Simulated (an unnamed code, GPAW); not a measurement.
# Sr2FeClO3: the g tensor from first principles

What g values does Sr2FeClO3 have, along which axes, and how far do they hang on the level of theory?

Program: the unnamed code. Level of theory: DFT, PBE+U, plane-wave PAW, PAW set soft_1, collinear spin, scalar-relativistic. Results are calculated unless marked as measured.

## (1) The structure

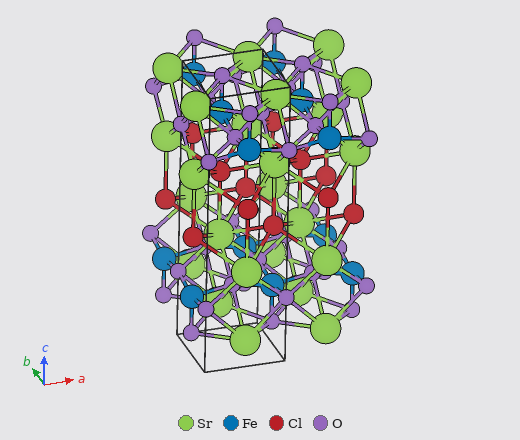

The starting structure, seen slightly off an axis (strontium green, iron blue, chlorine red, oxygen purple). 2×2×1 cells are drawn. Some periodic images of atoms are drawn too.

As a file:

```cif
data_structure
_symmetry_space_group_name_H-M 'P 1'
_symmetry_Int_Tables_number 1
_cell_length_a 3.9239
_cell_length_b 3.9239
_cell_length_c 14.2976
_cell_angle_alpha 90.000
_cell_angle_beta 90.000
_cell_angle_gamma 90.000
_cell_volume 220.14
loop_
_atom_site_label
_atom_site_type_symbol
_atom_site_fract_x
_atom_site_fract_y
_atom_site_fract_z
_atom_site_occupancy
Sr1 Sr 0.00000 0.50000 0.90359 1
Sr2 Sr 0.50000 0.00000 0.09641 1
Sr3 Sr 0.00000 0.50000 0.65487 1
Sr4 Sr 0.50000 0.00000 0.34513 1
Fe5 Fe 0.50000 0.00000 0.79252 1
Fe6 Fe 0.00000 0.50000 0.20748 1
Cl7 Cl 0.50000 0.00000 0.57478 1
Cl8 Cl 0.00000 0.50000 0.42522 1
O9 O 0.50000 0.00000 0.92467 1
O10 O 0.00000 0.50000 0.07533 1
O11 O 0.00000 0.00000 0.76885 1
O12 O 0.50000 0.50000 0.76885 1
O13 O 0.50000 0.50000 0.23115 1
O14 O 0.00000 0.00000 0.23115 1
```

The structure is an entry of the Crystallography Open Database.

The 2 Fe moments of the cell that is run start parallel. In a paramagnet exchange averages the ions' tensors into one line, which the cell's tensor stands for; it tells nothing where the spins pair up instead.

## (2) Ground state and spin-orbit pass

One collinear run gives the spin density; a second pass then couples the two spin channels by spin-orbit coupling for several directions of the moment, which gives orbital moments and direction energies. U = 4 eV on Fe (orthogonalised atomic projectors) is meant to offset the tendency of semilocal functionals to spread the spin.

input.yaml reads:

```yaml
crystal:
  lattice:
    - [3.9239, 0.0, 0.0]
    - [0.0, 3.9239, 0.0]
    - [0.0, 0.0, 14.2976]
  atoms:
    - { symbol: Sr, position: [0.0, 0.5, 0.90359] }
    - { symbol: Sr, position: [0.5, 0.0, 0.09641] }
    - { symbol: Sr, position: [0.0, 0.5, 0.65487] }
    - { symbol: Sr, position: [0.5, 0.0, 0.34513] }
    - { symbol: Fe, position: [0.5, 0.0, 0.79252], spin: 5.0 }
    - { symbol: Fe, position: [0.0, 0.5, 0.20748], spin: 5.0 }
    - { symbol: Cl, position: [0.5, 0.0, 0.57478] }
    - { symbol: Cl, position: [0.0, 0.5, 0.42522] }
    - { symbol: O, position: [0.5, 0.0, 0.92467] }
    - { symbol: O, position: [0.0, 0.5, 0.07533] }
    - { symbol: O, position: [0.0, 0.0, 0.76885] }
    - { symbol: O, position: [0.5, 0.5, 0.76885] }
    - { symbol: O, position: [0.5, 0.5, 0.23115] }
    - { symbol: O, position: [0.0, 0.0, 0.23115] }
magnetization:
  spin_polarized: true
kpoints:
  mp_grid: { grid: [4, 4, 1] }
scf:
  lower_state_search: "off"
  occupations: { method: fermi_dirac, width: 0.01 }
hamiltonian:
  xc: pbe
  hubbard:
    sites: [{ species: Fe, l: d, u_eff: 4 }]
    projectors: ortho-atomic
  pseudopotentials: { kind: paw, paw: { folder: soft_1 } }
output:
  forces: true
  eigenstates:
    nscf_kmesh: { grid: [4, 4, 1] }
    top_band: c84
    magnetocrystalline_anisotropy:
      directions: [[1, 0, 0], [0, 1, 0], [0, 0, 1], [1, 1, 0], [1, 0, 1], [0, 1, 1]]
# [... lines on directions and stored grids left out ...]
```

Started as:

```console
dft run input.yaml --threads 4 --pin off --max-ram 9216MiB --backend cpu --events-out ev --progress --plain --runs-dir out
```

Numbers of over 12 decimals in the logs are rounded to 6 here.

Log:

```text
Engine: dft, x86_64-unknown-linux-gnu
Pseudopotentials: kind: paw
Pseudopotential: Sr, paw, valence charge 10, recommended cutoff 420 eV (normal), soft_1/Sr.paw
Pseudopotential: Fe, paw, valence charge 16, recommended cutoff 420 eV (normal), soft_1/Fe.paw
Pseudopotential: Cl, paw, valence charge 7, recommended cutoff 420 eV (normal), soft_1/Cl.paw
Pseudopotential: O, paw, valence charge 6, recommended cutoff 420 eV (normal), soft_1/O.paw
Functional definition: PBE
  parameter kappa = 0.804
  parameter beta = 0.066725
  exchange = pbe_x(kappa = kappa, mu = beta*pi^2/3)
  correlation = pbe_c(beta = beta)
Crystal: 14 atoms, lattice volume = 220.140 Å³
Basis set: ecut = 420 eV, 4327 PW (Γ), exchange–correlation on 54×54×192 points (8 copies of the dense FFT grid, shifted against one another)
Bands: 80, of which v1, the nominal top of the filled ones, is band 61 counted from 1 (60 counted from 0)
Symmetry: 16 space group operations
Space group: P4/nmm (ITA 129), of the structure as read, at distance tolerance 6.0e-5 Å
Magnetic group: BNS 129.411 (UNI 1071), of the structure as read, at distance tolerance 6.0e-5 Å
k-points: 6 of 16
Non-local potential: Sr, projectors of the file, l = 0: 3, l = 1: 2, l = 2: 2
Non-local potential: Fe, projectors of the file, l = 0: 3, l = 1: 2, l = 2: 3, l = 3: 1
Non-local potential: Cl, projectors of the file, l = 0: 2, l = 1: 2, l = 2: 1
Non-local potential: O, projectors of the file, l = 0: 2, l = 1: 2, l = 2: 1
PAW form: soft (Blöchl's): semilocal exchange-correlation on the pseudo side does not see the compensation charge
PAW one-centre angular grid: Sr, 110 points (default); XC on 64 Gauss nodes
PAW one-centre angular grid: Fe, 590 points (default); XC on 64 Gauss nodes
PAW one-centre angular grid: Cl, 110 points (default); XC on 64 Gauss nodes
PAW one-centre angular grid: O, 110 points (default); XC on 64 Gauss nodes
Initial density: superposition of atomic densities (chi_scale 0.1, normalization cell, long waves kept (reshape's long-wave potential 0.79 eV rms))
Starting moments: Σ|m| = 10 μB on 2 of 14 sites
Initial wavefunctions: pseudopotential atomic-orbital guess
Functional: x = pbe(κ = 0.804, μ = 0.219515), c = pbe(β = 0.066725)
SCF iter   1: F=—  HF=-28717.478450 eV  |F-HF|=—  |Δ(HF+E_count)|=         —  Δρ=3.61e-2 (↑2.95e-2 ↓3.61e-2)  dr2=1.68e1  dr2_m=6.43e-1  M=9.750 μB ∫|m|=9.753 μB  β_m=0.30  ethr=3.10e-3  ⟨swp⟩=12.0  Hψ=5360  notcnv=0  defer=1
preconditioner: auto → Resta (q_TF=auto, 2.473 Å⁻¹)  ε∞=4.5  [insulator: Δε(μ)=0.123 eV  Ē_g=13.278 eV  σ=0.010 eV  W_gap=1.00  n_scr=66 (ndim 8)  ℏωp=24.8 eV  f_vac=0.000  D(μ)=0.04/eV (n_scr^D=0)  ε∞_Penn≈4.5]
spin=Collinear: Resta preconditioning applied to the charge; magnetization (m = ρ↑ − ρ↓) channel mixes plain (no charge-response kernel on spin).
SCF iter   2: F=—  HF=-28715.588266 eV  |F-HF|=—  |Δ(HF+E_count)|=    1.89e0  Δρ=2.10e-2 (↑2.05e-2 ↓2.10e-2)  dr2=6.78e0  dr2_m=2.66e-1  M=9.990 μB ∫|m|=9.991 μB  β_m=0.30  ethr=3.10e-3  ⟨swp⟩=2.8  Hψ=1389  notcnv=0  defer=124
SCF iter   3: F=—  HF=-28714.260345 eV  |F-HF|=—  |Δ(HF+E_count)|=    1.33e0  Δρ=1.74e-2 (↑1.18e-2 ↓1.74e-2)  dr2=7.99e-1  dr2_m=3.19e-1  M=9.836 μB ∫|m|=9.838 μB  β_m=0.30  ethr=3.10e-3  ⟨swp⟩=3.8  Hψ=1886  notcnv=0  defer=130
SCF iter   4: F=—  HF=-28714.268421 eV  |F-HF|=—  |Δ(HF+E_count)|=   8.08e-3  Δρ=1.06e-2 (↑1.05e-2 ↓1.06e-2)  dr2=2.75e-1  dr2_m=1.70e-1  M=9.978 μB ∫|m|=9.980 μB  β_m=1.00  ethr=6.55e-4  ⟨swp⟩=4.0  Hψ=1658  notcnv=0  defer=130
SCF iter   5: F=—  HF=-28714.406142 eV  |F-HF|=—  |Δ(HF+E_count)|=   1.38e-1  Δρ=3.38e-3 (↑3.14e-3 ↓3.38e-3)  dr2=5.36e-2  dr2_m=9.41e-3  M=9.996 μB ∫|m|=10.008 μB  β_m=0.30  ethr=2.26e-4  ⟨swp⟩=3.4  Hψ=1783  notcnv=0  defer=130
SCF iter   6: F=—  HF=-28714.427312 eV  |F-HF|=—  |Δ(HF+E_count)|=   2.12e-2  Δρ=3.02e-3 (↑1.49e-3 ↓3.02e-3)  dr2=1.74e-2  dr2_m=8.22e-3  M=9.988 μB ∫|m|=10.004 μB  β_m=0.30  ethr=4.40e-5  ⟨swp⟩=4.2  Hψ=2046  notcnv=0  defer=132
Mixer restart at iter 6: flushing history
spin-set hold released at iteration 6 (site moments contracting): the magnetisation degrees of freedom join the quasi-Newton model from the next iteration; the mixer history was flushed
SCF iter   7: F=—  HF=-28714.438395 eV  |F-HF|=—  |Δ(HF+E_count)|=   1.11e-2  Δρ=2.11e-3 (↑1.53e-3 ↓2.11e-3)  dr2=7.90e-3  dr2_m=5.66e-3  M=9.997 μB ∫|m|=10.015 μB  β_m=0.65  ethr=1.43e-5  ⟨swp⟩=2.4  Hψ=1212  notcnv=0  defer=132
SCF iter   8: F=—  HF=-28714.457784 eV  |F-HF|=—  |Δ(HF+E_count)|=   1.94e-2  Δρ=2.17e-3 (↑3.69e-4 ↓2.17e-3)  dr2=1.24e-2  dr2_m=2.01e-3  M=10.000 μB ∫|m|=10.026 μB  β_m=0.59  ethr=6.47e-6  ⟨swp⟩=3.5  Hψ=1786  notcnv=0  defer=132
SCF iter   9: F=—  HF=-28714.456381 eV  |F-HF|=—  |Δ(HF+E_count)|=   1.40e-3  Δρ=4.54e-4 (↑4.54e-4 ↓2.63e-4)  dr2=5.06e-4  dr2_m=1.06e-4  M=10.000 μB ∫|m|=10.029 μB  β_m=0.66  ethr=6.47e-6  ⟨swp⟩=2.6  Hψ=1664  notcnv=0  defer=132
SCF iter  10: F=—  HF=-28714.456496 eV  |F-HF|=—  |Δ(HF+E_count)|=   1.15e-4  Δρ=1.91e-4 (↑1.67e-4 ↓1.91e-4)  dr2=2.16e-4  dr2_m=2.17e-5  M=10.000 μB ∫|m|=10.030 μB  β_m=0.63  ethr=4.15e-7  ⟨swp⟩=2.0  Hψ=1647  notcnv=0  defer=132
SCF iter  11: F=—  HF=-28714.456513 eV  |F-HF|=—  |Δ(HF+E_count)|=   1.61e-5  Δρ=1.08e-4 (↑6.19e-5 ↓1.08e-4)  dr2=5.30e-5  dr2_m=4.39e-6  M=10.000 μB ∫|m|=10.030 μB  β_m=0.69  ethr=1.77e-7  ⟨swp⟩=2.0  Hψ=1309  notcnv=0  defer=132
SCF iter  12: F=—  HF=-28714.457002 eV  |F-HF|=—  |Δ(HF+E_count)|=   4.90e-4  Δρ=5.23e-5 (↑2.60e-5 ↓5.23e-5)  dr2=1.18e-5  dr2_m=7.30e-7  M=10.000 μB ∫|m|=10.030 μB  β_m=0.78  ethr=4.34e-8  ⟨swp⟩=2.0  Hψ=1318  notcnv=0  defer=132
SCF iter  13: F=—  HF=-28714.457007 eV  |F-HF|=—  |Δ(HF+E_count)|=   4.57e-6  Δρ=1.45e-5 (↑1.28e-5 ↓1.45e-5)  dr2=1.36e-6  dr2_m=1.57e-8  M=10.000 μB ∫|m|=10.030 μB  β_m=0.71  ethr=9.71e-9  ⟨swp⟩=2.0  Hψ=1526  notcnv=0  defer=132
SCF iter  14: F=—  HF=-28714.457007 eV  |F-HF|=—  |Δ(HF+E_count)|=   2.54e-7  Δρ=5.59e-6 (↑4.37e-6 ↓5.59e-6)  dr2=1.82e-7  dr2_m=1.06e-8  M=10.000 μB ∫|m|=10.030 μB  β_m=0.86  ethr=1.11e-9  ⟨swp⟩=2.0  Hψ=1376  notcnv=0  defer=132
SCF iter  15: F=-28714.457007 eV  HF=-28714.457007 eV  |F-HF|=3.25e-9  |Δ(HF+E_count)|=   1.55e-7  Δρ=1.56e-6 (↑7.50e-7 ↓1.56e-6)  dr2=4.90e-9  dr2_m=1.92e-9  M=10.000 μB ∫|m|=10.030 μB  ethr=8.20e-11  ⟨swp⟩=22.4  Hψ=8899  notcnv=0
SCF 1 converged in 15 iterations: F = -28714.457007 eV  dr2 = 4.90e-9
  greatest PAW one-centre occupation: 1.001 electrons in one spin orbital (limit 2), on the Fe atom at site 5 (counted from 0), in its partial waves of l = 1
NSCF: frozen V_eff on 6 k-points
Magnetocrystalline anisotropy: 0 of 6 k-points coupled
Magnetocrystalline anisotropy: 6 of 6 k-points coupled
SCF converged after 15 iterations
Magnetization: 10.0000 μB (66.0000 up, 56.0000 down)
Absolute magnetization: 10.0301 μB (∫|ρ↑−ρ↓|, with the PAW one-centre terms)
Spin contamination: 0.0125 ħ² per cell (⟨S²⟩ above its minimum at these occupations)
Per-site moments (μB) at R_I (Å): [(0.00358219, 1.012881), (0.00358219, 1.012881), (0.00286098, 1.052075), (0.00286098, 1.052075), (3.749823, 0.779388984), (3.749823, 0.779389), (0.015966, 1.238169), (0.015966, 1.238169), (0.205514, 0.779388984), (0.205514, 0.779389), (0.221204, 0.821256), (0.221204, 0.821256), (0.221204, 0.821256), (0.221204, 0.821256)]
Free energy (F): -28714.457007 eV
Harris-Foulkes:  -28714.457007 eV  (|F-HF|=3.25e-9)
Internal energy: -28714.457006 eV  (E = F + TS)
E sigma→0 (E₀):  -28714.457006 eV
Entropy (-TS):   -0.000002 eV (-0.000 meV/atom)
Fermi energy:    10.095435 eV
[...]
--- Forces (eV/Å), atoms counted from 1 ---
  atom   1  Sr     0.00000000     0.00000000    -0.02360667
  atom   2  Sr     0.00000000     0.00000000     0.02360667
  atom   3  Sr     0.00000000     0.00000000    -0.02452619
  atom   4  Sr     0.00000000     0.00000000     0.02452619
  atom   5  Fe    -0.00000000     0.00000000    -0.15701766
  atom   6  Fe     0.00000000     0.00000000     0.15701766
  atom   7  Cl    -0.00000000     0.00000000    -0.04481938
  atom   8  Cl    -0.00000000     0.00000000     0.04481938
  atom   9  O      0.00000000     0.00000000     0.46296701
  atom  10  O      0.00000000     0.00000000    -0.46296701
  atom  11  O      0.00000000     0.00000000    -0.08197072
  atom  12  O      0.00000000     0.00000000    -0.08197072
  atom  13  O      0.00000000     0.00000000     0.08197072
  atom  14  O      0.00000000     0.00000000     0.08197072
  max |Σ_I F_I| component: 4.16e-17 eV/Å
--- Band table (eV; the first three rows and the last of 12) ---
[...]
Occupation matrices written to <dir>
```

Elapsed: 9 min, on 4 threads of Intel Xeon at 2.50GHz (Skylake/Cascade Lake), shared host; peak memory 1 GiB; 8.2 min of CPU time.

The cell carries 10.00 μB, S = 5/2 on each ion. Fe (atom 6) has 5 O at 1.89 to 1.99 Å round it and 3.75 μB in its sphere.

The spin-orbit pass, by direction of the magnetisation (its table summed over the atoms):

```csv
direction,energy (meV),orbital moment (μB),on atom 6 (μB)
[1 0 0],0.0000,0.0506,0.0207
[0 1 0],0.0000,0.0506,0.0207
[0 0 1],1.7866,0.0379,0.0157
[1 1 0],-0.0096,0.0507,0.0208
[1 0 1],0.8873,0.0442,0.0182
[0 1 1],0.8873,0.0442,0.0182
```

With g(n) = 2.0023 + L(n)/S, L and S summed over the cell's ions (S = 5), fitted to a symmetric tensor and averaged over the point group, the principal values are:

```csv
g,axis x,axis y,axis z
2.0099,0.00,0.00,1.00
2.0125,0.00,1.00,0.00
2.0125,1.00,0.00,0.00
```

The direction energies per ion, fitted to a tensor and divided by S(S − 1/2), give D = +1.44 cm⁻¹ (+43.2 GHz).

[end of part 1 of 2]

[Logs are printed without paths, hosts, clocks, repeated set-up lines and the standing remarks that a program may print on its own settings, such as how far it seeks lower states.]

[Hosts, paths, dates, database ids (printed as entryN), source tags and the programs' standing remarks are cut or masked in the printed files.]
